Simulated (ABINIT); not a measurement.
# Band structure of KMgF₃

KMgF₃ in the cubic space group Pm3̄m, with a = 3.986 Å. These bands were taken from a PBE calculation by ABINIT (a plane-wave cutoff of 1034 eV). Dots are the computed points. Zero is the top of the valence band.

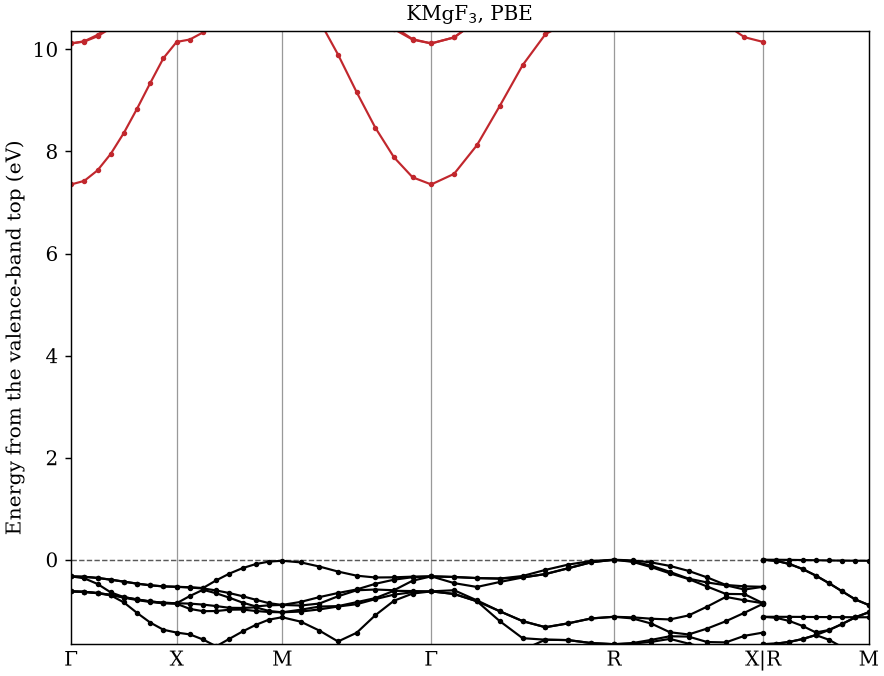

On the lines shown, the highest filled state is at R, the lowest empty one at Γ. That makes an indirect gap of 7.35 eV. Vertical transitions start at 7.68 eV, at Γ. Gaps from PBE tend to fall short of measured ones, often by a third or more.

| point | highest filled (eV) | lowest empty (eV) | difference (eV) |
| --- | --- | --- | --- |
| Γ | −0.33 | 7.35 | 7.68 |
| X | −0.53 | 10.15 | 10.68 |
| M | −0.02 | 10.94 | 10.96 |
| R | 0.00 | 10.48 | 10.48 |

Some of these levels lie outside the frame of the plot.

Wall times in the study that this comes from, which may hold more runs than are used here (ABINIT, PBE, KMgF3, 5 atoms, cutoff 38 Ha), all on 4 MPI ranks of Arm Neoverse V2, shared host:

| run | k-mesh | wall time |
| --- | --- | --- |
| SCF | 6×6×6 | 27 s |
| bands | – | 32 s |

Each time is that of one step. Some steps read the files of earlier runs, which need not all be listed here.
